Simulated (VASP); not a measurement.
# Lattice of Sn across functionals and dispersion corrections

Aim: relax Sn at several levels and hold each cell against experiment. The levels: LDA, PBEsol, PBE, r2SCAN, PBE + D3(BJ), r2SCAN + rVV10, AM05 and revPBE + D3(BJ). LASPH is on for some levels and off for others; the table marks which. The start is a cell from a database of measured crystal structures.

Program: VASP 6.6.1. Level of theory: LDA; plane waves and PAW (Sn_d), in the first sound run; inputs show where later runs differ. Results are calculated unless marked as measured.

Experimental background.

“Diffuse scattering in metallic tin polymorphs” (2013, arxiv:1310.3080) quotes from earlier work for Sn, beta-Sn, body-centred tetragonal (literature value for beta-tin): lattice constant c (along c, experimental column) 3.182 Å.

Report form: the programs' logs are mostly left out.

The database entry behind the starting cell differs from later determinations by our own check (about 0.15 % long, nanocrystals), so it need not match the best structure at ambient conditions.

## 1. The structure

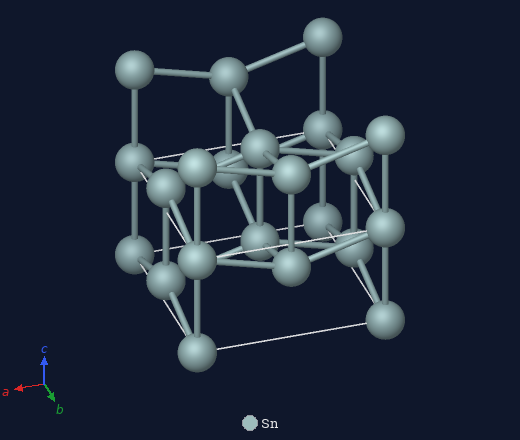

The cell as given, from a free direction (tin teal). 1×1×2 cells are drawn. This picture shows the conventional cell, with its axes. Some periodic images of atoms are drawn too.

Coordinates:

```
Sn
1.0
    -2.91964    2.91964    1.59380
     2.91964   -2.91964    1.59380
     2.91964    2.91964   -1.59380
Sn
2
Direct
  0.00000 0.00000 0.00000
  0.75000 0.25000 0.50000
```

## 2. Relaxation with LDA

Properties are meant for the cell that this level of theory prefers, so cell and atoms are relaxed first (ISIF = 3) until forces and stress are small; EDIFFG sets the threshold. LDA, the lowest rung, knows the local density alone.

The input, INCAR:

```
SYSTEM = Sn
PREC = Accurate
ENCUT = 520
EDIFF = 1E-06
NELM = 100
ISMEAR = -1
SIGMA = 0.05
LREAL = .FALSE.
ALGO = Normal
GGA = CA
NBANDS = 20
LORBIT = 11
LWAVE = .FALSE.
LCHARG = .FALSE.
KPAR = 2
IBRION = 2
NSW = 60
ISIF = 3
EDIFFG = -0.01
```

The input, POSCAR:

```
Sn
1.0
   -2.9196440750      2.9196440750      1.5938000000
    2.9196440750     -2.9196440750      1.5938000000
    2.9196440750      2.9196440750     -1.5938000000
Sn
2
Direct
    0.0000000000      0.0000000000      0.0000000000
    0.7500000000      0.2500000000      0.5000000000
```

The input, KPOINTS:

```
Automatic mesh
0
Gamma
8 8 8
0 0 0
```

The projector-augmented-wave data sets are Sn_d (PBE family, release 64).

The run is started by

```bash
$ mpirun -np 2 vasp_std
```

Wall time 62 s (2 MPI ranks of Intel Xeon 6975P-C (Granite Rapids), shared host); peak memory 0.4 GiB.

The k-mesh is coarse for a metal. The PAW data sets were made with PBE, though LDA sets exist; this is a small mismatch. The run keeps the 16 symmetry operations of its start, so it cannot find a distortion of lower symmetry.

Step by step:

| step | energy less that of the first step (eV) | largest force (eV/Å) | pressure (GPa) | volume (Å³) |
| --- | --- | --- | --- | --- |
| 1 | 0.0000 | 0.0000 | -1.98 | 54.34 |
| 2 | -0.0137 | 0.0000 | 0.80 | 51.75 |
| 3 | -0.0148 | 0.0000 | 0.15 | 52.28 |
| 4 | -0.0159 | 0.0000 | 0.15 | 52.34 |
| 5 | -0.0161 | 0.0000 | 0.11 | 52.37 |
| 6 | -0.0161 | 0.0000 | 0.12 | 52.38 |
| 7 | -0.0161 | 0.0000 | 0.10 | 52.39 |
| 8 | -0.0161 | 0.0000 | 0.10 | 52.39 |
| 9 | -0.0161 | 0.0000 | -0.07 | 52.52 |
| 10 | -0.0161 | 0.0000 | 0.02 | 52.46 |

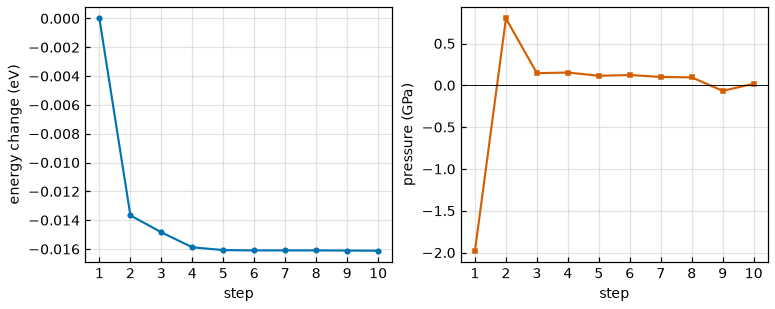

Energy and pressure along the relaxation.

| conventional cell, symmetrised | before | after | change |
| --- | --- | --- | --- |
| a (Å) | 5.839 | 5.729 | -1.9 % |
| b (Å) | 5.839 | 5.729 | -1.9 % |
| c (Å) | 3.188 | 3.197 | +0.3 % |
| volume (Å³/atom) | 27.17 | 26.23 | -3.5 % |

The relaxed structure:

```xyz
2
Lattice="-2.8646 2.8646 1.5983 2.8646 -2.8646 1.5983 2.8646 2.8646 -1.5983" Properties=species:S:1:pos:R:3 pbc="T T T"
Sn    0.0000    0.0000    0.0000
Sn    0.0000    2.8646    0.7991
```

This step gave:

```
electrons                       : 28
bands                           : 20
irreducible k-points            : 59
symmetry operations             : 16
free energy (TOTEN)             : -9.055 eV
energy at zero smearing         : -9.051 eV
Fermi energy                    : 8.024 eV
pressure                        : 0.01923 GPa
metallic                        : yes
SCF cycles over all ionic steps : 62
```

It ends with forces that vanish by symmetry and a pressure of 0.02 GPa. The volume lies -3.5 % from that of the database's start, which holds the thermal and zero-point expansion of its experiment. LDA is known to overbind. The conventional cell has a = 5.729 and c = 3.197 Å.

## 3. Relaxation with PBEsol

This step: PBEsol; plane waves and PAW (Sn_d) (VASP 6.6.1).

PBEsol restores the gradient expansion of exchange and is tuned for the cells of solids.

Changes to INCAR since step 2:

```diff
@@ -9,3 +9,3 @@
 ALGO = Normal
-GGA = CA
+GGA = PS
 NBANDS = 20
```

POSCAR is that of step 2.

KPOINTS is that of step 2.

The run is started by

```bash
$ mpirun -np 2 vasp_std
```

The job ended after 63 s (2 MPI ranks; peak memory 0.47 GiB).

The PAW data sets were made with PBE, which is usual practice but a small mismatch for other functionals.

Step by step:

| step | energy less that of the first step (eV) | largest force (eV/Å) | pressure (GPa) | volume (Å³) |
| --- | --- | --- | --- | --- |
| 1 | 0.0000 | 0.0000 | -0.60 | 54.34 |
| 2 | -0.0038 | 0.0000 | 0.19 | 53.55 |
| 3 | -0.0038 | 0.0000 | 0.34 | 53.45 |
| 4 | -0.0046 | 0.0000 | 0.07 | 53.69 |
| 5 | -0.0046 | 0.0000 | 0.08 | 53.72 |
| 6 | -0.0046 | 0.0000 | 0.03 | 53.78 |
| 7 | -0.0046 | 0.0000 | 0.07 | 53.74 |
| 8 | -0.0046 | 0.0000 | 0.07 | 53.74 |
| 9 | -0.0047 | 0.0000 | -0.05 | 53.82 |

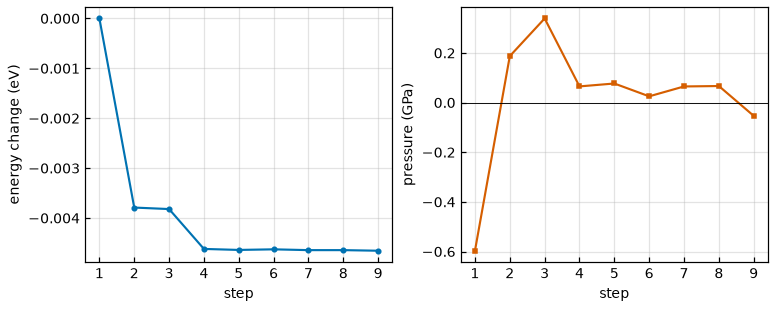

Energy and pressure along the relaxation.

| conventional cell, symmetrised | before | after | change |
| --- | --- | --- | --- |
| a (Å) | 5.839 | 5.780 | -1.0 % |
| b (Å) | 5.839 | 5.780 | -1.0 % |
| c (Å) | 3.188 | 3.222 | +1.1 % |
| volume (Å³/atom) | 27.17 | 26.91 | -1.0 % |

The relaxed structure:

```xyz
2
Lattice="-2.8899 2.8899 1.6112 2.8899 -2.8899 1.6112 2.8899 2.8899 -1.6112" Properties=species:S:1:pos:R:3 pbc="T T T"
Sn    0.0000    0.0000    0.0000
Sn    0.0000    2.8899    0.8056
```

This step gave:

```yaml
free_energy_toten: -8.513 eV
energy_at_zero_smearing: -8.509 eV
fermi_energy: 7.868 eV
pressure: -0.05315 GPa
scf_cycles_over_all_ionic_steps: 52
```

It ends at 26.91 Å³/atom, -1.0 % from the start, with -0.05 GPa left. The conventional cell has a = 5.780 and c = 3.222 Å.

## 4. Relaxation with PBE

This step: PBE; plane waves and PAW (Sn_d) (VASP 6.6.1).

PBE, the usual starting point, adds the gradient of the density.

Changes to INCAR since step 3:

```diff
@@ -9,3 +9,3 @@
 ALGO = Normal
-GGA = PS
+GGA = PE
 NBANDS = 20
```

POSCAR is that of step 3.

KPOINTS is that of step 3.

The run is started by

```bash
$ mpirun -np 2 vasp_std
```

Elapsed: 57 s, on 2 MPI ranks; peak memory 0.46 GiB.

The steps of the relaxation:

| step | energy less that of the first step (eV) | largest force (eV/Å) | pressure (GPa) | volume (Å³) |
| --- | --- | --- | --- | --- |
| 1 | 0.0000 | 0.0000 | 2.32 | 54.34 |
| 2 | -0.0188 | 0.0000 | -0.54 | 57.49 |
| 3 | -0.0195 | 0.0000 | -0.06 | 56.95 |
| 4 | -0.0195 | 0.0000 | -0.15 | 57.00 |
| 5 | -0.0207 | 0.0000 | -0.15 | 56.95 |
| 6 | -0.0212 | 0.0000 | -0.08 | 56.89 |
| 7 | -0.0212 | 0.0000 | -0.03 | 56.88 |

| conventional cell, symmetrised | before | after | change |
| --- | --- | --- | --- |
| a (Å) | 5.839 | 5.879 | +0.7 % |
| b (Å) | 5.839 | 5.879 | +0.7 % |
| c (Å) | 3.188 | 3.291 | +3.3 % |
| volume (Å³/atom) | 27.17 | 28.44 | +4.7 % |

The relaxed structure:

```xyz
2
Lattice="-2.9396 2.9396 1.6456 2.9396 -2.9396 1.6456 2.9396 2.9396 -1.6456" Properties=species:S:1:pos:R:3 pbc="T T T"
Sn    0.0000    0.0000    0.0000
Sn    0.0000    2.9396    0.8228
```

It ends at 28.44 Å³/atom, +4.7 % from the start, with -0.03 GPa left. The conventional cell has a = 5.879 and c = 3.291 Å.

## 5. Relaxation with r2SCAN

This step: r2SCAN; plane waves and PAW (Sn_d) (VASP 6.6.1).

r2SCAN adds the kinetic-energy density, costs more than a GGA and is run with LASPH.

Changes to INCAR since step 4:

```diff
@@ -9,3 +9,4 @@
 ALGO = Normal
-GGA = PE
+METAGGA = R2SCAN
+LASPH = .TRUE.
 NBANDS = 20
```

POSCAR is that of step 4.

KPOINTS is that of step 4.

The run is started by

```bash
$ mpirun -np 2 vasp_std
```

Run time: 4.5 min. Hardware: 2 MPI ranks; peak memory 0.49 GiB.

Step by step:

| step | energy less that of the first step (eV) | largest force (eV/Å) | pressure (GPa) | volume (Å³) |
| --- | --- | --- | --- | --- |
| 1 | 0.0000 | 0.0000 | 0.92 | 54.34 |
| 2 | -0.0073 | 0.0000 | -0.32 | 55.57 |
| 3 | -0.0073 | 0.0000 | -0.41 | 55.69 |
| 4 | -0.0093 | 0.0000 | -0.07 | 55.37 |
| 5 | -0.0094 | 0.0000 | 0.11 | 55.25 |
| 6 | -0.0094 | 0.0000 | 0.03 | 55.27 |
| 7 | -0.0094 | 0.0000 | 0.04 | 55.26 |
| 8 | -0.0095 | 0.0000 | -0.01 | 55.31 |

| conventional cell, symmetrised | before | after | change |
| --- | --- | --- | --- |
| a (Å) | 5.839 | 5.810 | -0.5 % |
| b (Å) | 5.839 | 5.810 | -0.5 % |
| c (Å) | 3.188 | 3.277 | +2.8 % |
| volume (Å³/atom) | 27.17 | 27.66 | +1.8 % |

The relaxed structure:

```xyz
2
Lattice="-2.9051 2.9051 1.6386 2.9051 -2.9051 1.6386 2.9051 2.9051 -1.6386" Properties=species:S:1:pos:R:3 pbc="T T T"
Sn    0.0000    0.0000    0.0000
Sn    0.0000    2.9051    0.8193
```

It ends at 27.66 Å³/atom, +1.8 % from the start, with -0.01 GPa left. The conventional cell has a = 5.810 and c = 3.277 Å.

## 6. Relaxation with PBE + D3(BJ)

This step: PBE with D3(BJ); plane waves and PAW (Sn_d) (VASP 6.6.1).

A dispersion term adds the long-range attraction that semilocal functionals lack. D3 with Becke-Johnson damping keeps a finite attraction at short range.

Changes to INCAR since step 5:

```diff
@@ -9,4 +9,4 @@
 ALGO = Normal
-METAGGA = R2SCAN
-LASPH = .TRUE.
+GGA = PE
+IVDW = 12
 NBANDS = 20
```

POSCAR is that of step 5.

KPOINTS is that of step 5.

The run is started by

```bash
$ mpirun -np 2 vasp_std
```

Run time: 39 s. Hardware: 2 MPI ranks; peak memory 0.47 GiB.

Dispersion corrections of this kind ignore metallic screening and tend to overbind metals.

It ends at 27.21 Å³/atom, +0.1 % from the start, with 0.03 GPa left. The conventional cell has a = 5.802 and c = 3.233 Å. Against plain PBE, the dispersion term moves a by -1.3 % and c by -1.8 %.

## 7. Relaxation with r2SCAN + rVV10

This step: r2SCAN with rVV10; plane waves and PAW (Sn_d) (VASP 6.6.1).

LUSE_VDW switches on a nonlocal correlation term for dispersion.

Changes to INCAR since step 6:

```diff
@@ -9,4 +9,8 @@
 ALGO = Normal
-GGA = PE
-IVDW = 12
+METAGGA = R2SCAN
+LUSE_VDW = .TRUE.
+IVDW_NL = 2
+BPARAM = 11.95
+CPARAM = 0.0093
+LASPH = .TRUE.
 NBANDS = 20
```

POSCAR is that of step 6.

KPOINTS is that of step 6.

The run is started by

```bash
$ mpirun -np 2 vasp_std
```

It took 4.6 min on 2 MPI ranks; peak memory 0.82 GiB; 9.1 min of CPU time.

It ends at 27.26 Å³/atom, +0.3 % from the start, with 0.03 GPa left. The conventional cell has a = 5.787 and c = 3.255 Å. Against plain r2SCAN, the dispersion term moves a by -0.4 % and c by -0.7 %.

## 8. Relaxation with AM05

This step: AM05; plane waves and PAW (Sn_d) (VASP 6.6.1).

AM05 is built from the electron gas and the surface model, and does well on lattice constants.

Changes to INCAR since step 7:

```diff
@@ -9,8 +9,3 @@
 ALGO = Normal
-METAGGA = R2SCAN
-LUSE_VDW = .TRUE.
-IVDW_NL = 2
-BPARAM = 11.95
-CPARAM = 0.0093
-LASPH = .TRUE.
+GGA = AM
 NBANDS = 20
```

POSCAR is that of step 7.

KPOINTS is that of step 7.

The run is started by

```bash
$ mpirun -np 2 vasp_std
```

The job ended after 54 s (2 MPI ranks; peak memory 0.46 GiB).

It ends at 26.85 Å³/atom, -1.2 % from the start, with 0.03 GPa left. The conventional cell has a = 5.775 and c = 3.220 Å.

## 9. Relaxation with revPBE + D3(BJ)

This step: revPBE with D3(BJ); plane waves and PAW (Sn_d) (VASP 6.6.1).

revPBE by itself binds more weakly than PBE and expands cells; dispersion terms fitted to it are the larger for that.

Changes to INCAR since step 8:

```diff
@@ -9,3 +9,4 @@
 ALGO = Normal
-GGA = AM
+GGA = RE
+IVDW = 12
 NBANDS = 20
```

POSCAR is that of step 8.

KPOINTS is that of step 8.

The run is started by

```bash
$ mpirun -np 2 vasp_std
```

It took 55 s on 2 MPI ranks; peak memory 0.47 GiB; 1.8 min of CPU time.

It ends at 26.80 Å³/atom, -1.4 % from the start, with 0.04 GPa left. The conventional cell has a = 5.777 and c = 3.212 Å.

## 10. The cells as a table

This step: relaxed cells at several levels; plane waves and PAW (VASP 6.6.1).

This step runs nothing: it gathers the runs above.

Lengths are those of the conventional cell; cost is the wall time of each run, as given at its step, times its ranks, without the set-up around it; LASPH differs between rows, which moves results and costs too. Results by level, by row:

| level | volume (Å³/atom) | change from the start (%) | a (Å) | c (Å) | cost (core minutes) | LASPH |
| --- | --- | --- | --- | --- | --- | --- |
| LDA | 26.23 | -3.5 | 5.729 | 3.197 | 2.07 | off |
| PBEsol | 26.91 | -1 | 5.78 | 3.222 | 2.1 | off |
| PBE | 28.44 | 4.7 | 5.879 | 3.291 | 1.9 | off |
| r2SCAN | 27.66 | 1.8 | 5.81 | 3.277 | 9.07 | on |
| PBE + D3(BJ) | 27.21 | 0.1 | 5.802 | 3.233 | 1.3 | off |
| r2SCAN + rVV10 | 27.26 | 0.3 | 5.787 | 3.255 | 9.13 | on |
| AM05 | 26.85 | -1.2 | 5.775 | 3.22 | 1.8 | off |
| revPBE + D3(BJ) | 26.8 | -1.4 | 5.777 | 3.212 | 1.83 | off |

## 11. Results

```
volume, LDA             : 26.23 Å³/atom
volume, PBEsol          : 26.91 Å³/atom
volume, PBE             : 28.44 Å³/atom
volume, r2SCAN          : 27.66 Å³/atom
volume, PBE + D3(BJ)    : 27.21 Å³/atom
volume, r2SCAN + rVV10  : 27.26 Å³/atom
volume, AM05            : 26.85 Å³/atom
volume, revPBE + D3(BJ) : 26.80 Å³/atom
```

In words: For Sn the levels give volumes between 26.23 Å³/atom (LDA) and 28.44 Å³/atom (PBE), a spread of 8.4 %, while the cost of the finished runs spans a factor of 7.0. Only c has a measured value here, so the levels are not ranked on the whole cell. The costs hold the number of ionic steps as well as the price of the functional. The closing table has room for seven levels; revPBE + D3(BJ) stands in the table of levels alone. Adding D3(BJ) to PBE changes the volume by -4.3 % (a by -1.3 % and c by -1.8 %). Adding rVV10 to r2SCAN changes the volume by -1.4 % (a by -0.4 % and c by -0.7 %). Pairwise corrections of the D and TS kind ignore the screening in a metal, so they may overbind here. Within 0.02 Å all end in space group I4_1/amd; the runs can't lower the symmetry of the start. The k-sampling is coarse for a metal, so the Fermi level, pressures and the shape of the cell carry errors. LASPH is on for some levels and off for others, so differences between them are not the functional's alone. Each is a single relaxation on the plane waves of the start cell, so larger changes of volume carry a basis-set error that was not tested here.

Calculation against experiment:

| quantity | measured | LDA | PBEsol | PBE | r2SCAN | PBE + D3(BJ) | r2SCAN + rVV10 | AM05 |
| --- | --- | --- | --- | --- | --- | --- | --- | --- |
| lattice constant c (Å) | 3.182 | 3.197 (+0.5 %) | 3.222 (+1.3 %) | 3.291 (+3.4 %) | 3.277 (+3.0 %) | 3.233 (+1.6 %) | 3.255 (+2.3 %) | 3.220 (+1.2 %) |

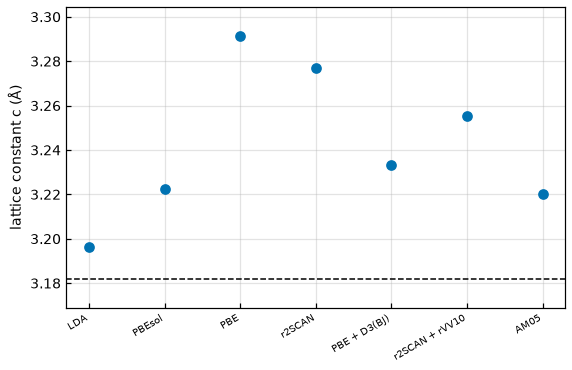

The lattice constant c by level; the dashed line is the measured value.

Measured values from arxiv:1310.3080 (2013).

Verdict: For the lattice constant c, of the levels listed nearest comes LDA (+0.5 %, good agreement) and farthest PBE (+3.4 %, a clear miss). The grades are ours: good and fair within 0.8 and 2 % for the lattice constant c. For lattice constants the calculation has a static lattice, without zero-point motion or thermal expansion. As a rule both would widen the computed cell, so the excess over experiment is if anything larger than shown.

[Lines on the potential files, build, host, timing and source positions are cut from VASP's logs without a mark.]

[Logs are printed without paths, hosts, clocks, repeated set-up lines and the standing remarks that a program may print on its own settings, such as how far it seeks lower states.]

[Hosts, paths, dates, database ids (printed as entryN), source tags and the programs' standing remarks are cut or masked in the printed files.]

[A measured line is paired with the nearest computed mode of its activity, which favours agreement.]

[In band tables of VASP the shares of atoms and orbitals are scaled to a sum of 1 inside the atoms' spheres.]
